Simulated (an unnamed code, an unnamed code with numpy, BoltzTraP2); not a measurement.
**Strain and the band edges of MgO (Periclase)**

Aim: how do the band edges of MgO (Periclase) move and split under small strains?

Program: the unnamed code. Level of theory: DFT PBEsol, scalar-relativistic, plane waves, PAW. Results are calculated unless marked as measured.

**What experiment says.**

For MgO, rocksalt (bulk crystal), “Electronic structure of alkaline earth and post-transition metal oxides” (2009, arxiv:0908.1581) quotes earlier work: band gap (literature experimental gap) 7.83 eV [Literature value based on experiment; other listed experimental values range from 7.7 to …].

Most raw output is cut from this account.

The database entry behind the starting cell differs from later determinations by our own check (about 0.1 % long), so it need not match the best structure at ambient conditions.

## 1. Starting point

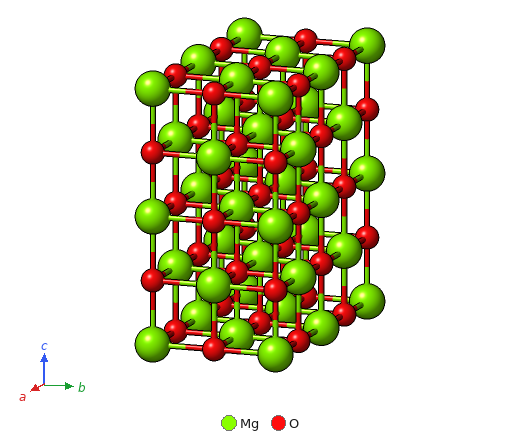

The starting structure, seen slightly off an axis (magnesium green, oxygen red). 2×1×2 cells are drawn. This picture shows the conventional cell, with its axes. Some periodic images of atoms are drawn too.

As a file:

```cif
data_structure
_symmetry_space_group_name_H-M 'P 1'
_symmetry_Int_Tables_number 1
_cell_length_a 2.9819
_cell_length_b 2.9819
_cell_length_c 2.9819
_cell_angle_alpha 60.000
_cell_angle_beta 60.000
_cell_angle_gamma 60.000
_cell_volume 18.75
loop_
_atom_site_label
_atom_site_type_symbol
_atom_site_fract_x
_atom_site_fract_y
_atom_site_fract_z
_atom_site_occupancy
Mg1 Mg 0.00000 0.00000 0.00000 1
O2 O 0.50000 0.50000 0.50000 1
```

## 2. Run at the given cell

The cell keeps its given size, so that the results do not carry the functional's error in volume. Symmetry or small forces leave the ions in place.

Contents of input.yaml:

```yaml
crystal:
  lattice:
    - [0.0, 2.1085, 2.1085]
    - [2.1085, 0.0, 2.1085]
    - [2.1085, 2.1085, 0.0]
  atoms:
    - { symbol: Mg, position: [0.0, 0.0, 0.0] }
    - { symbol: O, position: [0.5, 0.5, 0.5] }
kpoints:
  mp_grid: { grid: [10, 10, 10] }
hamiltonian:
  xc: pbesol
scf:
  occupations: { method: gaussian, width: 0.02 }
output:
  forces: true
  stress: true
  eigenvalues: true
  populations: true
  write_density: true
  write_potential: true
  elf: true
  volumetric_format: npy
```

Command:

```sh
dft run input.yaml --threads 4 --pin off --max-ram 9216MiB --backend cpu --events-out ev --progress --plain --runs-dir out
```

Run time: 0.42 s. Hardware: 4 threads of Arm Neoverse V2, shared host; peak memory 0.26 GiB; 1.2 s of CPU time.

This step gave:

```yaml
free_energy: -2475.8714 eV
pressure: -0.3211 GPa
energy_per_atom: -1237.9357 eV
volume_per_atom: 9.374 Å³
vbm_k: 0, 0, 0
cbm_k: 0, 0, 0
gap_on_the_ground_state_mesh: 4.600 eV
direct_gap_on_the_ground_state_mesh: 4.600 eV
```

At this level the gap is 4.60 eV on the k-mesh of the self-consistent run, which can miss the band edges.

## 3. Curvature at the band edges

The curvature is taken from levels at small steps around each extremum, in 13 directions and at two step lengths.

input.yaml, the sections that differ from step 2:

```yaml
scf:
  occupations: { method: gaussian, width: 0.01 }
  n_extra_bands: 8
output:
  eigenvalues: true
  eigenstates:
    kpoints:
      - [0.0, 0.0, 0.0]
      - [0.0, 0.002684626, 0.002684626]
      - [0.002684626, 0.0, 0.002684626]
      - [0.002684626, 0.002684626, 0.0]
      - [0.001898317, 0.001898317, 0.003796634]
      - [-0.001898317, 0.001898317, 0.0]
      - [0.001898317, 0.003796634, 0.001898317]
      - [-0.001898317, 0.0, 0.001898317]
      [... 98 more points cut here ...]
checkpoint:
  read: start.run
  write: ck
  compress: false
  write_wavefunctions: false
  write_every: 100000
# crystal, kpoints, hamiltonian: as in step 2
```

It took 0.66 s on 4 threads; peak memory 0.25 GiB; 2 s of CPU time.

This step gave:

| Quantity | Value |
| --- | --- |
| gap | 4.600 eV |
| least direct gap at the extrema | 4.600 eV |

Principal masses from central differences at 0.008 and 0.03 1/Å; none where several bands meet, where no mass tensor could be fitted or where the gap at the point is too small for a parabola. Band extrema:

| band | point | k1 | k2 | k3 | valleys in the zone | degeneracy | E - E_VBM (eV) | direct gap there (eV) | m1 (m_e) | m2 (m_e) | m3 (m_e) | DOS mass of one valley (m_e) | conductivity mass (m_e) | non-parabolicity (1/eV) |
| --- | --- | --- | --- | --- | --- | --- | --- | --- | --- | --- | --- | --- | --- | --- |
| conduction | Γ | 0 | 0 | 0 | 1 | 1 | 4.6 | 4.6 | 0.34 | 0.34 | 0.34 | 0.34 | 0.34 | - |
| valence | Γ | 0 | 0 | 0 | 1 | 3 | 0 | 4.6 | - | - | - | - | - | - |

The refined gap is 4.600 eV, within a few meV of the value on the ground-state mesh. The valence top is threefold here, which spin–orbit coupling would split.

## 4. Strained cell: uniform, +0.5 %

Uniform scaling of the cell gives the volume potentials and the stiffness against it.

The cell differs from the one that the last finished run ended in (a 2.982 → 2.997 Å, b 2.982 → 2.997 Å, c 2.982 → 2.997 Å).

Contents of input.yaml:

```yaml
crystal:
  lattice:
    - [0.0, 2.1190425, 2.1190425]
    - [2.1190425, 0.0, 2.1190425]
    - [2.1190425, 2.1190425, 0.0]
  atoms:
    - { symbol: Mg, position: [0.0, 0.0, 0.0] }
    - { symbol: O, position: [0.5, 0.5, 0.5] }
kpoints:
  mp_grid: { grid: [8, 8, 8] }
hamiltonian:
  xc: pbesol
scf:
  occupations: { method: gaussian, width: 0.01 }
  n_extra_bands: 8
output:
  forces: true
  stress: true
  eigenvalues: true
  eigenstates: { kpoints: [[0.0, 0.0, 0.0], [0.0, 0.0, 0.0]] }
  write_potential: true
  volumetric_format: npy
```

Wall time 0.43 s (4 threads); peak memory 0.25 GiB; 1.1 s of CPU time.

From the run's Fermi level; bands 1 to 8 are filled. Levels at the listed points:

| k1 | k2 | k3 | band 6 (eV) | band 7 (eV) | band 8 (eV) | band 9 (eV) | band 10 (eV) | band 11 (eV) |
| --- | --- | --- | --- | --- | --- | --- | --- | --- |
| 0 | 0 | 0 | -2.229 | -2.229 | -2.229 | 2.229 | 13.34 | 13.34 |
| 0 | 0 | 0 | -2.229 | -2.229 | -2.229 | 2.229 | 13.34 | 13.34 |

The pressure is -2.59 GPa.

The run ends at a pressure of -2.59 GPa.

## 5. Strained cell: uniform, -0.5 %

The opposite sign, so that central differences cancel the even orders.

The cell differs from the one that the last finished run ended in (a 2.997 → 2.967 Å, b 2.997 → 2.967 Å, c 2.997 → 2.967 Å).

Edit input.yaml of step 4 so:

```diff
@@ -2,5 +2,5 @@
   lattice:
-    - [0.0, 2.1190425, 2.1190425]
-    - [2.1190425, 0.0, 2.1190425]
-    - [2.1190425, 2.1190425, 0.0]
+    - [0.0, 2.0979575, 2.0979575]
+    - [2.0979575, 0.0, 2.0979575]
+    - [2.0979575, 2.0979575, 0.0]
   atoms:
```

Run time: 0.4 s. Hardware: 4 threads; peak memory 0.24 GiB.

From the run's Fermi level; bands 1 to 8 are filled. Levels at the listed points:

| k1 | k2 | k3 | band 6 (eV) | band 7 (eV) | band 8 (eV) | band 9 (eV) | band 10 (eV) | band 11 (eV) |
| --- | --- | --- | --- | --- | --- | --- | --- | --- |
| 0 | 0 | 0 | -2.373 | -2.373 | -2.373 | 2.373 | 13.37 | 13.37 |
| 0 | 0 | 0 | -2.373 | -2.373 | -2.373 | 2.373 | 13.37 | 13.37 |

The pressure is 2.10 GPa.

The run ends at a pressure of 2.10 GPa.

## 6. Strained cell: along z, +0.5 %

A stretch along z lowers the symmetry: it can split degenerate edges and shift valleys on the z axis against those on x and y.

The cell differs from the one that the last finished run ended in (a 2.967 → 2.989 Å, b 2.967 → 2.989 Å, c 2.967 → 2.982 Å).

Edit input.yaml of step 5 so:

```diff
@@ -2,5 +2,5 @@
   lattice:
-    - [0.0, 2.0979575, 2.0979575]
-    - [2.0979575, 0.0, 2.0979575]
-    - [2.0979575, 2.0979575, 0.0]
+    - [0.0, 2.1085, 2.1190425]
+    - [2.1085, 0.0, 2.1190425]
+    - [2.1085, 2.1085, 0.0]
   atoms:
```

Run time: 0.53 s. Hardware: 4 threads; peak memory 0.25 GiB.

From the run's Fermi level; bands 1 to 8 are filled. Levels at the listed points:

| k1 | k2 | k3 | band 6 (eV) | band 7 (eV) | band 8 (eV) | band 9 (eV) | band 10 (eV) | band 11 (eV) |
| --- | --- | --- | --- | --- | --- | --- | --- | --- |
| 0 | 0 | 0 | -2.283 | -2.283 | -2.273 | 2.273 | 13.31 | 13.37 |
| 0 | 0 | 0 | -2.283 | -2.283 | -2.273 | 2.273 | 13.31 | 13.37 |

The run ends at a pressure of -1.09 GPa.

## 7. Strained cell: along z, -0.5 %

The cell differs from the one that the last finished run ended in (a 2.989 → 2.974 Å, b 2.989 → 2.974 Å, γ 59.8 → 60.2°).

Edit input.yaml of step 6 so:

```diff
@@ -2,4 +2,4 @@
   lattice:
-    - [0.0, 2.1085, 2.1190425]
-    - [2.1085, 0.0, 2.1190425]
+    - [0.0, 2.1085, 2.0979575]
+    - [2.1085, 0.0, 2.0979575]
     - [2.1085, 2.1085, 0.0]
```

The job ended after 0.51 s (4 threads; peak memory 0.26 GiB; 1.4 s of CPU time).

From the run's Fermi level; bands 1 to 8 are filled. Levels at the listed points:

| k1 | k2 | k3 | band 6 (eV) | band 7 (eV) | band 8 (eV) | band 9 (eV) | band 10 (eV) | band 11 (eV) |
| --- | --- | --- | --- | --- | --- | --- | --- | --- |
| 0 | 0 | 0 | -2.333 | -2.322 | -2.322 | 2.322 | 13.34 | 13.34 |
| 0 | 0 | 0 | -2.333 | -2.322 | -2.322 | 2.322 | 13.34 | 13.34 |

The run ends at a pressure of 0.47 GPa.

## 8. Strained cell: shear along [111], +0.5 %

A shear along [111] gives the trigonal potential and C44.

The cell differs from the one that the last finished run ended in (a 2.974 → 2.997 Å, b 2.974 → 2.997 Å, c 2.982 → 2.997 Å, α 59.9 → 59.3°, β 59.9 → 59.3°, γ 60.2 → 59.3°).

Edit input.yaml of step 7 so:

```diff
@@ -2,5 +2,5 @@
   lattice:
-    - [0.0, 2.1085, 2.0979575]
-    - [2.1085, 0.0, 2.0979575]
-    - [2.1085, 2.1085, 0.0]
+    - [0.021085, 2.1190425, 2.1190425]
+    - [2.1190425, 0.021085, 2.1190425]
+    - [2.1190425, 2.1190425, 0.021085]
   atoms:
```

The job ended after 0.6 s (4 threads; peak memory 0.26 GiB; 1.7 s of CPU time).

From the run's Fermi level; bands 1 to 8 are filled. Levels at the listed points:

| k1 | k2 | k3 | band 6 (eV) | band 7 (eV) | band 8 (eV) | band 9 (eV) | band 10 (eV) | band 11 (eV) |
| --- | --- | --- | --- | --- | --- | --- | --- | --- |
| 0 | 0 | 0 | -2.393 | -2.279 | -2.279 | 2.279 | 13.05 | 13.48 |
| 0 | 0 | 0 | -2.393 | -2.279 | -2.279 | 2.279 | 13.05 | 13.48 |

The run ends at a pressure of -0.31 GPa.

## 9. Strained cell: shear along [111], -0.5 %

The cell differs from the one that the last finished run ended in (a 2.997 → 2.967 Å, b 2.997 → 2.967 Å, c 2.997 → 2.967 Å, α 59.3 → 60.7°, β 59.3 → 60.7°, γ 59.3 → 60.7°).

input.yaml, the sections that differ from step 8:

```yaml
crystal:
  lattice:
    - [-0.021085, 2.0979575, 2.0979575]
    - [2.0979575, -0.021085, 2.0979575]
    - [2.0979575, 2.0979575, -0.021085]
  atoms:
    - { symbol: Mg, position: [0.0, 0.0, 0.0] }
    - { symbol: O, position: [0.5, 0.5, 0.5] }
# kpoints, hamiltonian, scf, output: as in step 8
```

Wall time 0.57 s (4 threads); peak memory 0.26 GiB; 1.6 s of CPU time.

From the run's Fermi level; bands 1 to 8 are filled. Levels at the listed points:

| k1 | k2 | k3 | band 6 (eV) | band 7 (eV) | band 8 (eV) | band 9 (eV) | band 10 (eV) | band 11 (eV) |
| --- | --- | --- | --- | --- | --- | --- | --- | --- |
| 0 | 0 | 0 | -2.372 | -2.372 | -2.262 | 2.262 | 13.17 | 13.17 |
| 0 | 0 | 0 | -2.372 | -2.372 | -2.262 | 2.262 | 13.17 | 13.17 |

The run ends at a pressure of -0.31 GPa.

## 10. Deformation potentials

Levels of different cells share no zero. Differences between bands need none; single edges are taken against the potential at the nuclei and a deep semicore band.

This step: DFT PBEsol, scalar-relativistic, plane waves, PAW (unnamed code with numpy post-processing).

Numbers from this step:

* bulk modulus: 156.1 GPa
* conduction volume potential: -6.088 eV, from the deepest semicore band
* valence volume potential: 3.494 eV, from the deepest semicore band
* C11: 289.7 GPa
* C12: 89 GPa
* C44: 144 GPa
* shear deformation potential b: 0.73 eV (Bir-Pikus, valence band at Γ)
* shear deformation potential d: -4.314 eV (Bir-Pikus, valence band at Γ)
* effective acoustic potentials: 6.09, 6.12 eV, electrons and holes, as the scattering model takes them: the volume part, with a shear part where a uniaxial potential or b and d were obtained; below cubic symmetry the r.m.s. over the strain directions that were run, each counted once
* volume deformation potential of the gap: -9.581 eV, dE_gap/dlnV
* pressure coefficient of the gap: 61.4 meV/GPa

Central differences at +-0.005; hydro per unit volume strain; trig: xy = yz = xz; mean over a degenerate set; potential at the nuclei: smooth potential under a Gaussian of 0.2 Å, mean over atoms; neither reference gives absolute potentials. Deformation, by row:

| strain | band | point | kx (Å⁻¹) | ky (Å⁻¹) | kz (Å⁻¹) | dE/d(strain), from the electrostatic potential at the nuclei (eV) | the same from the deepest semicore band (eV) | lowest branch less the mean (eV) | highest branch less the mean (eV) |
| --- | --- | --- | --- | --- | --- | --- | --- | --- | --- |
| hydro | conduction | Γ | 0 | 0 | 0 | -7.936 | -6.088 | - | - |
| hydro | valence | Γ | 0 | 0 | 0 | 1.645 | 3.494 | 0 | 0 |
| zz | conduction | Γ | 0 | 0 | 0 | -7.941 | -6.086 | - | - |
| zz | valence | Γ | 0 | 0 | 0 | 1.639 | 3.495 | -0.73 | 1.459 |
| trig | conduction | Γ | 0 | 0 | 0 | -0.017 | -0.019 | - | - |
| trig | valence | Γ | 0 | 0 | 0 | 0.005 | 0.004 | -14.95 | 7.473 |

One per cent more volume, by uniform scaling, moves the gap of 4.60 eV by -96 meV.

## 11. What came out

| Quantity | Value |
| --- | --- |
| bulk modulus | 156.1 GPa |
| conduction volume potential | -6.088 eV, from the deepest semicore band |
| valence volume potential | 3.494 eV, from the deepest semicore band |
| C11 | 289.7 GPa |
| C12 | 89 GPa |
| C44 | 144 GPa |
| shear deformation potential b | 0.73 eV (Bir-Pikus, valence band at Γ) |
| shear deformation potential d | -4.314 eV (Bir-Pikus, valence band at Γ) |
| effective acoustic potentials | 6.09, 6.12 eV, electrons and holes, as the scattering model takes them: the volume part, with a shear part where a uniaxial potential or b and d were obtained; below cubic symmetry the r.m.s. over the strain directions that were run, each counted once |
| volume deformation potential of the gap | -9.581 eV, dE_gap/dlnV |
| pressure coefficient of the gap | 61.4 meV/GPa |

**Reading.** The gap changes by -9.58 eV per unit of uniform volume strain, and by 61 meV per GPa of hydrostatic pressure. Uniform shrinking of the cell opens the gap. Differences between bands need no reference. Shifts of a single edge depend on the reference, and neither one used here is absolute. Without spin–orbit coupling the valence top is threefold; the coupling would split off one band and change the heavy-hole masses. Heavy hole masses rest on level differences of a few meV, which the changing plane-wave count disturbs at this cutoff; they can be off by a quarter.

Computed beside measured:

```
                 quantity  measured           PBEsol
band gap (least gap) (eV)      7.83  4.60 (-3.23 eV)
```

Measured values from arxiv:0908.1581 (2009).

How well it matches: The band gap is off by -3.23 eV: a clear miss. Local and semilocal functionals usually give gaps below the measured ones. Zero-point and thermal motion shift the measured gap. No cell relaxation is part of this session.

[Launcher and loader lines and one remark on files are left out of these logs.]

[Logs are printed without paths, hosts, clocks, repeated set-up lines and the standing remarks that a program may print on its own settings, such as how far it seeks lower states.]

[Hosts, paths, dates, database ids (printed as entryN), source tags and the programs' standing remarks are cut or masked in the printed files.]
